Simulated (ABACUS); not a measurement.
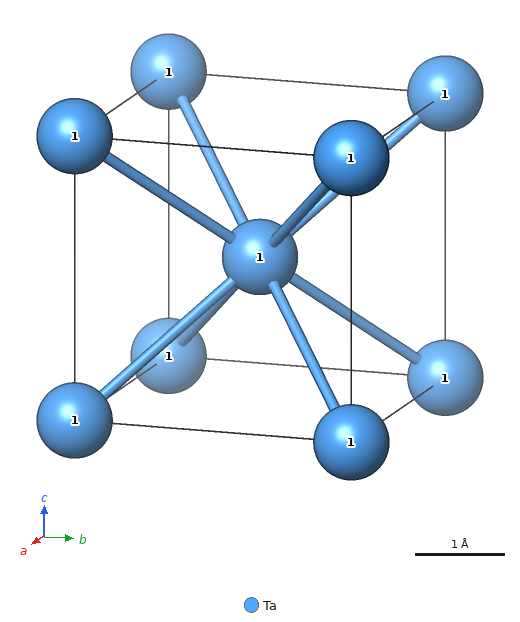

The structure (ball-and-stick view of the cell 2 times as large as that of the calculation, set on its symmetry axes, seen slightly off an axis; atoms are numbered from 1 in the order of the input). Near neighbours in the crystal (not all of them lie inside the picture): Ta has 8 Ta at 2.86 Å.

## Run report: Ta, band-structure run

Ta (Im-3m, 1 atom in the cell), computed with Kohn-Sham DFT of a periodic cell, SOGGA, PseudoDojo NC SR 0.5 PBE stringent, no spin polarisation (ABACUS 3.10.1).

The structure derives from an entry of the Crystallography Open Database. It belongs to a series of runs on one base structure; here: bands on the converged density.

Input:
```
INPUT_PARAMETERS
suffix              Ta
calculation         nscf
basis_type          pw
pseudo_dir          ./
symmetry            -1
dft_functional      GGA_X_SOGGA+GGA_C_PBE
ecutwfc             132.0
pseudo_rcut         10
nspin               1
nbands              24
ks_solver           dav
smearing_method     fd
smearing_sigma      0.00367493
scf_thr             1e-08
scf_nmax            100
mixing_type         broyden
mixing_beta         0.7
init_chg            file
pw_diag_thr         1e-07
out_band            1
kpar                4
```

File STRU:
```
ATOMIC_SPECIES
Ta 180.9479 Ta.upf

LATTICE_CONSTANT
1.8897261246

LATTICE_VECTORS
-1.6512800000 1.6512800000 1.6512800000
1.6512800000 -1.6512800000 1.6512800000
1.6512800000 1.6512800000 -1.6512800000

ATOMIC_POSITIONS
Cartesian

Ta
0.0
1
0.0000000000 0.0000000000 0.0000000000 1 1 1
```

File KPT:
```
K_POINTS
8
Line
0.00000000 0.00000000 0.00000000 10 // G
0.50000000 -0.50000000 0.50000000 10 // H
0.00000000 0.00000000 0.50000000 10 // N
0.00000000 0.00000000 0.00000000 10 // G
0.25000000 0.25000000 0.25000000 10 // P
0.50000000 -0.50000000 0.50000000 1 // H
0.25000000 0.25000000 0.25000000 10 // P
0.00000000 0.00000000 0.50000000 1 // N
```

Hardware: 4 threads of Intel Xeon (Emerald Rapids), 16 GiB of memory available, shared host.

Run as:
```bash
OMP_NUM_THREADS=1 mpirun -np 4 abacus > log
```

Output:
```
ABACUS v3.10.1

               Atomic-orbital Based Ab-initio Computation at UStc

 ------------------------------------------------------------------------------------

 READING GENERAL INFORMATION
                           global_out_dir = OUT.Ta/
                           global_in_card = INPUT
                               pseudo_dir = ./
                              orbital_dir =
                                    DSIZE = 4
                                    GSIZE = 1

 READING UNITCELL INFORMATION
                                    ntype = 1
                  lattice constant (Bohr) = 1.88973
              lattice constant (Angstrom) = 1

 READING ATOM TYPE 1
                               atom label = Ta
                      L=0, number of zeta = 1
                      L=1, number of zeta = 1
                      L=2, number of zeta = 1
             number of atom for this type = 1

                        TOTAL ATOM NUMBER = 1
CARTESIAN COORDINATES ( UNIT =       1.889726124600 Bohr ).
    atom                   x                   y                   z     mag                  vx                  vy                  vz
tauc_Ta1            0.0000000000        0.0000000000        0.0000000000  0.0000        0.0000000000        0.0000000000        0.0000000000

                          Volume (Bohr^3) = 121.54
                             Volume (A^3) = 18.0103

 Lattice vectors: (Cartesian coordinate: in unit of a_0)
             -1.65128            +1.65128            +1.65128
             +1.65128            -1.65128            +1.65128
             +1.65128            +1.65128            -1.65128
 Reciprocal vectors: (Cartesian coordinate: in unit of 2 pi/a_0)
                   +0           +0.302795           +0.302795
            +0.302795                  +0           +0.302795
            +0.302795           +0.302795                  +0
 The esolver type has been set to : ksdft_pw

                PAO radial cut off (Bohr) = 10

 Read in pseudopotential file is Ta.upf
                     pseudopotential type = NC
          exchange-correlation functional = PBE
                 nonlocal core correction = 1
                        valence electrons = 27
                                     lmax = 3
                           number of zeta = 5
                     number of projectors = 8
                           L of projector = 0
                           L of projector = 0
                           L of projector = 1
                           L of projector = 1
                           L of projector = 2
                           L of projector = 2
                           L of projector = 3
                           L of projector = 3
 XC functional updated to : GGA_X_SOGGA+GGA_C_PBE
          exchange-correlation functional = GGA_X_SOGGA+GGA_C_PBE
     initial pseudo atomic orbital number = 17

 SETUP THE ELECTRONS NUMBER
            electron number of element Ta = 27
      total electron number of element Ta = 27
            AUTOSET number of electrons:  = 27
                           occupied bands = 14
                                   NBANDS = 24
                                   NLOCAL = 9

%%%%%%%%%%%%%%%%%%%%%%%%%%%%%%%%%%%%%%%%%%%%%%%%%%%%%%%%%%%%%%%%%%%%%%%%%%%%%%%%%%%%%%%%%%%%%%%%%%%%%%%%%%
 Warning: the number of valence electrons in pseudopotential > 5 for Ta: [Xe] 4f14 5d3 6s2
 Pseudopotentials with additional electrons can yield (more) accurate outcomes, but may be less efficient.
 If you're confident that your chosen pseudopotential is appropriate, you can safely ignore this warning.
%%%%%%%%%%%%%%%%%%%%%%%%%%%%%%%%%%%%%%%%%%%%%%%%%%%%%%%%%%%%%%%%%%%%%%%%%%%%%%%%%%%%%%%%%%%%%%%%%%%%%%%%%%

 SETUP THE PLANE WAVE BASIS
 energy cutoff for charge/potential (unit:Ry) = 528
            fft grid for charge/potential = [ 40, 40, 40 ]
                        fft grid division = [ 1, 1, 1 ]
        big fft grid for charge/potential = [ 40, 40, 40 ]
                                     nbxx = 64000
                                     nrxx = 64000

 SETUP PLANE WAVES FOR CHARGE/POTENTIAL
                    number of plane waves = 24883
                         number of sticks = 1151

 PARALLEL PW FOR CHARGE/POTENTIAL
     PROC   COLUMNS(POT)             PW
        1           1151          24883
 --------------- sum -------------------
        1           1151          24883
                            number of |g| = 240
                                  max |g| = 47.6762
                                  min |g| = 0

----------- Double Check Mixing Parameters Begin ------------
mixing_type: broyden
mixing_beta: 0.7
mixing_gg0: 1
mixing_gg0_min: 0.1
mixing_ndim: 8
----------- Double Check Mixing Parameters End ------------

 SETUP K-POINTS
                                    nspin = 1
                                   nkstot = 62
K-POINTS DIRECT COORDINATES
 KPOINTS    DIRECT_X    DIRECT_Y    DIRECT_Z  WEIGHT
       1  0.00000000  0.00000000  0.00000000  1.0000
       2  0.05000000 -0.05000000  0.05000000  1.0000
       3  0.10000000 -0.10000000  0.10000000  1.0000
       4  0.15000000 -0.15000000  0.15000000  1.0000
       5  0.20000000 -0.20000000  0.20000000  1.0000
       6  0.25000000 -0.25000000  0.25000000  1.0000
       7  0.30000000 -0.30000000  0.30000000  1.0000
       8  0.35000000 -0.35000000  0.35000000  1.0000
       9  0.40000000 -0.40000000  0.40000000  1.0000
      10  0.45000000 -0.45000000  0.45000000  1.0000
      11  0.50000000 -0.50000000  0.50000000  1.0000
      12  0.45000000 -0.45000000  0.50000000  1.0000
      13  0.40000000 -0.40000000  0.50000000  1.0000
      14  0.35000000 -0.35000000  0.50000000  1.0000
      15  0.30000000 -0.30000000  0.50000000  1.0000
      16  0.25000000 -0.25000000  0.50000000  1.0000
      17  0.20000000 -0.20000000  0.50000000  1.0000
      18  0.15000000 -0.15000000  0.50000000  1.0000
      19  0.10000000 -0.10000000  0.50000000  1.0000
      20  0.05000000 -0.05000000  0.50000000  1.0000
      21  0.00000000  0.00000000  0.50000000  1.0000
      22  0.00000000  0.00000000  0.45000000  1.0000
      23  0.00000000  0.00000000  0.40000000  1.0000
      24  0.00000000  0.00000000  0.35000000  1.0000
      25  0.00000000  0.00000000  0.30000000  1.0000
      26  0.00000000  0.00000000  0.25000000  1.0000
      27  0.00000000  0.00000000  0.20000000  1.0000
      28  0.00000000  0.00000000  0.15000000  1.0000
      29  0.00000000  0.00000000  0.10000000  1.0000
      30  0.00000000  0.00000000  0.05000000  1.0000
[... 32 further k points ...]

           k-point number in this process = 16
       minimum distributed K point number = 15

[... K-POINTS CARTESIAN COORDINATES: 16 rows ...]

[... K-POINTS DIRECT COORDINATES: 16 rows ...]

 SETUP PLANE WAVES FOR WAVE FUNCTIONS
     energy cutoff for wavefunc (unit:Ry) = 132
              fft grid for wave functions = [ 40, 40, 40 ]
                    number of plane waves = 4093
                         number of sticks = 345

 PARALLEL PW FOR WAVE FUNCTIONS
     PROC   COLUMNS(POT)             PW
        1            345           4093
 --------------- sum -------------------
        1            345           4093

 SETUP NONLOCAL PSEUDOPOTENTIALS IN PLANE WAVE BASIS
 Ta non-local projectors:
 projector 1 L=0
 projector 2 L=0
 projector 3 L=1
 projector 4 L=1
 projector 5 L=2
 projector 6 L=2
 projector 7 L=3
 projector 8 L=3
      TOTAL NUMBER OF NONLOCAL PROJECTORS = 32

 Init Non-Local PseudoPotential table :
 Init Non-Local-Pseudopotential done.

                                     npwx = 3156

 Make real space PAO into reciprocal space.
       max mesh points in Pseudopotential = 1001
     dq(describe PAO in reciprocal space) = 0.01
                                    max q = 1383

 number of pseudo atomic orbitals for Ta is 5
WARNING: norm of atomic wavefunction # 4 of atomic type Ta is 0.999937, renormalized
WARNING: norm of atomic wavefunction # 5 of atomic type Ta is 0.999865, renormalized

 -------------------------------------------
 NONSELF-CONSISTENT
 -------------------------------------------
                                 init_chg = file
 try to read charge from file
 Read in the charge density: OUT.Ta//Ta-CHARGE-DENSITY.restart

 PW ALGORITHM --------------- ION=   1  ELEC=   1--------------------------------
 k(1/62) Iter steps (avg)=10 threshold=1e-07
 k(2/62) Iter steps (avg)=10 threshold=1e-07
 k(3/62) Iter steps (avg)=10 threshold=1e-07
 k(4/62) Iter steps (avg)=10 threshold=1e-07
 k(5/62) Iter steps (avg)=14 threshold=1e-07
 k(6/62) Iter steps (avg)=14 threshold=1e-07
 k(7/62) Iter steps (avg)=12 threshold=1e-07
 k(8/62) Iter steps (avg)=9 threshold=1e-07
 k(9/62) Iter steps (avg)=10 threshold=1e-07
 k(10/62) Iter steps (avg)=12 threshold=1e-07
 k(11/62) Iter steps (avg)=14 threshold=1e-07
 k(12/62) Iter steps (avg)=15 threshold=1e-07
 k(13/62) Iter steps (avg)=14 threshold=1e-07
 k(14/62) Iter steps (avg)=12 threshold=1e-07
 k(15/62) Iter steps (avg)=12 threshold=1e-07
 k(16/62) Iter steps (avg)=11 threshold=1e-07
[... levels at 16 k points of this process ...]

 Density error is 0.00000000000
                          Error Threshold = 1.00000000000e-07
----------------------------------------------------------
     Energy           Rydberg                 eV
----------------------------------------------------------
 E_KohnSham     -647.4814902182      -8809.4376164983
 E_KS(sigma->0) -647.4807331352      -8809.4273158568
 E_Harris       -647.4814902182      -8809.4376164983
 E_band         1.7742198599         24.1394995992
 E_one_elec     -310.8388020984      -4229.1788680327
 E_Hartree      192.3145007685       2616.5730184764
 E_xc           -103.8588506051      -1413.0721559602
 E_Ewald        -425.0968241173      -5783.7390096988
 E_entropy(-TS) -0.0015141658        -0.0206012831
 E_descf        0.0000000000         0.0000000000
 E_exx          0.0000000000         0.0000000000
 E_Fermi        1.7643962933         24.0058431196
----------------------------------------------------------

 charge density convergence is achieved
 final etot is -8809.4376165 eV
 EFERMI = 24.005843120 eV

 STATE ENERGY(eV) AND OCCUPATIONS    NSPIN == 1
 1/16 kpoint (Cartesian) = 0.0000 0.0000 0.0000 (3103 pws)
       1       -43.7528      0.0322581
       2       -9.69885      0.0322581
       3       -9.69885      0.0322581
       4       -9.69885      0.0322581
       5        4.77012      0.0322581
       6        4.77012      0.0322581
       7        4.77012      0.0322581
       8        4.81827      0.0322581
       9        4.81827      0.0322581
      10        4.81827      0.0322581
      11        4.88139      0.0322581
      12        15.3815      0.0322581
      13        24.0625     0.00785221
      14        24.0625     0.00785216
      15        24.0625     0.00785211
      16        27.3280    4.49958e-31
      17        27.3280    4.49958e-31
      18        37.9054        0.00000
      19        37.9054        0.00000
      20        37.9054        0.00000
      21        49.1783        0.00000
      22        49.1783        0.00000
      23        51.4546        0.00000
      24        51.4546        0.00000

 2/16 kpoint (Cartesian) = 0.0000 0.030280 0.0000 (3091 pws)
       1       -43.7472      0.0322581
       2       -9.74204      0.0322581
       3       -9.71817      0.0322581
       4       -9.71817      0.0322581
       5        4.77142      0.0322581
       6        4.77235      0.0322581
       7        4.77235      0.0322581
       8        4.81603      0.0322581
       9        4.81755      0.0322581
      10        4.81755      0.0322581
      11        4.87821      0.0322581
      12        15.6047      0.0322581
      13        24.0300      0.0123008
      14        24.0300      0.0123008
      15        24.1689     0.00119117
      16        26.9484    8.91831e-28
      17        27.4569    3.41264e-32
      18        38.2904        0.00000
      19        38.2904        0.00000
      20        38.3281        0.00000
      21        46.5563        0.00000
      22        49.4722        0.00000
      23        51.2470        0.00000
      24        51.2470        0.00000

 3/16 kpoint (Cartesian) = 0.0000 0.060559 0.0000 (3103 pws)
       1       -43.7311      0.0322581
       2       -9.85973      0.0322581
       3       -9.77451      0.0322581
       4       -9.77451      0.0322581
       5        4.77530      0.0322581
       6        4.77860      0.0322581
       7        4.77860      0.0322581
       8        4.80986      0.0322581
       9        4.81543      0.0322581
      10        4.81543      0.0322581
      11        4.86910      0.0322581
      12        16.2472      0.0322581
      13        23.9740      0.0211033
      14        23.9740      0.0211032
      15        24.4846    2.24131e-06
      16        25.9926    1.78483e-19
      17        27.8095    2.95539e-35
      18        39.3864        0.00000
      19        39.3871        0.00000
      20        39.3871        0.00000
      21        43.1217        0.00000
      22        50.3751        0.00000
      23        50.4812        0.00000
      24        50.4812        0.00000

 4/16 kpoint (Cartesian) = 0.0000 0.090839 0.0000 (3123 pws)
       1       -43.7065      0.0322581
       2       -10.0215      0.0322581
       3       -9.86305      0.0322581
       4       -9.86305      0.0322581
       5        4.78166      0.0322581
       6        4.78773      0.0322581
       7        4.78773      0.0322581
       8        4.80123      0.0322581
       9        4.81222      0.0322581
      10        4.81222      0.0322581
      11        4.85525      0.0322581
      12        17.2287      0.0322581
      13        23.9886      0.0188887
      14        23.9886      0.0188886
      15        24.7800    6.08885e-09
      16        24.9989    7.64586e-11
      17        28.2568    3.84560e-39
      18        40.1752        0.00000
      19        40.7023        0.00000
      20        41.0245        0.00000
      21        41.0245        0.00000
      22        48.9966        0.00000
      23        48.9966        0.00000
      24        51.9277        0.00000

 5/16 kpoint (Cartesian) = 0.0000 0.12112 0.0000 (3135 pws)
       1       -43.6766      0.0322581
       2       -10.1905      0.0322581
       3       -9.97590      0.0322581
       4       -9.97590      0.0322581
       5        4.79031      0.0322581
       6        4.79217      0.0322581
       7        4.79739      0.0322581
       8        4.79739      0.0322581
       9        4.80911      0.0322581
      10        4.80911      0.0322581
      11        4.83841      0.0322581
      12        18.4132      0.0322581
      13        23.5339      0.0322555
      14        24.1691     0.00118563
      15        24.1691     0.00118562
      16        25.6924    7.23103e-17
      17        28.5225    1.89559e-41
      18        38.2356        0.00000
      19        42.0115        0.00000
      20        42.7321        0.00000
      21        42.7321        0.00000
      22        47.2951        0.00000
      23        47.2951        0.00000
      24        54.1375        0.00000

 6/16 kpoint (Cartesian) = 0.0000 0.15140 0.0000 (3087 pws)
       1       -43.6446      0.0322581
       2       -10.3354      0.0322581
       3       -10.1025      0.0322581
       4       -10.1025      0.0322581
       5        4.78461      0.0322581
       6        4.79948      0.0322581
       7        4.79948      0.0322581
       8        4.80076      0.0322581
       9        4.81312      0.0322581
      10        4.81312      0.0322581
      11        4.82050      0.0322581
      12        19.5803      0.0322581
      13        22.3774      0.0322581
      14        24.5848    3.01770e-07
      15        24.5848    3.01769e-07
      16        26.5341    3.53227e-24
      17        28.3566    5.23275e-40
      18        37.7500        0.00000
      19        42.5710        0.00000
      20        42.5710        0.00000
      21        43.1992        0.00000
      22        47.5441        0.00000
      23        47.5441        0.00000
      24        53.1244        0.00000

[... levels at 10 further k points ...]

 --------------------------------------------
 !FINAL_ETOT_IS -8809.437616498339 eV
 --------------------------------------------

 Output bands in file: OUT.Ta/BANDS_1.dat
```

Standard output:
```
ABACUS v3.10.1

               Atomic-orbital Based Ab-initio Computation at UStc

 dft_functional readin is: GGA_X_SOGGA+GGA_C_PBE
 dft_functional in pseudopot file is: PBE
 Please make sure this is what you need

%%%%%%%%%%%%%%%%%%%%%%%%%%%%%%%%%%%%%%%%%%%%%%%%%%%%%%%%%%%%%%%%%%%%%%%%%%%%%%%%%%%%%%%%%%%%%%%%%%%%%%%%%
 Warning: the number of valence electrons in pseudopotential > 5 for Ta: [Xe] 4f14 5d3 6s2
 Pseudopotentials with additional electrons can yield (more) accurate outcomes, but may be less efficient.
 If you're confident that your chosen pseudopotential is appropriate, you can safely ignore this warning.
%%%%%%%%%%%%%%%%%%%%%%%%%%%%%%%%%%%%%%%%%%%%%%%%%%%%%%%%%%%%%%%%%%%%%%%%%%%%%%%%%%%%%%%%%%%%%%%%%%%%%%%%%

 UNIFORM GRID DIM        : 40 * 40 * 40
 UNIFORM GRID DIM(BIG)   : 40 * 40 * 40
func,idGGA_X_SOGGA 150
func,idGGA_C_PBE 130
 ---------------------------------------------------------
 ---------------------------------------------------------
 SPIN    KPOINTS         PROCESSORS  THREADS
 1       62              4           4
 ---------------------------------------------------------
 Use plane wave basis
 ---------------------------------------------------------
 ELEMENT NATOM       XC
 Ta      1
 ---------------------------------------------------------
 Initial plane wave basis and FFT box
 ---------------------------------------------------------
 -------------------------------------------
 NONSELF-CONSISTENT :
 -------------------------------------------
 START CHARGE      : file
 ITER       ETOT/eV          EDIFF/eV         DRHO     TIME/s
 DA1     -8.80943762e+03   0.00000000e+00   0.0000e+00   3.93
```

Results in brief:

```json
{"quantity": "outcome", "value": "converged"}
{"quantity": "space group (tolerance 0.01 Å)", "value": "Im-3m (229)"}
{"quantity": "electrons treated", "value": "27"}
{"quantity": "Fermi energy of the self-consistent step", "value": "23.377 eV"}
{"quantity": "wall time", "value": "4.4 s (CPU time 17 s)"}
{"quantity": "peak memory", "value": "0.4 GiB"}
```

Spin–orbit coupling is left out, which matters for Ta.
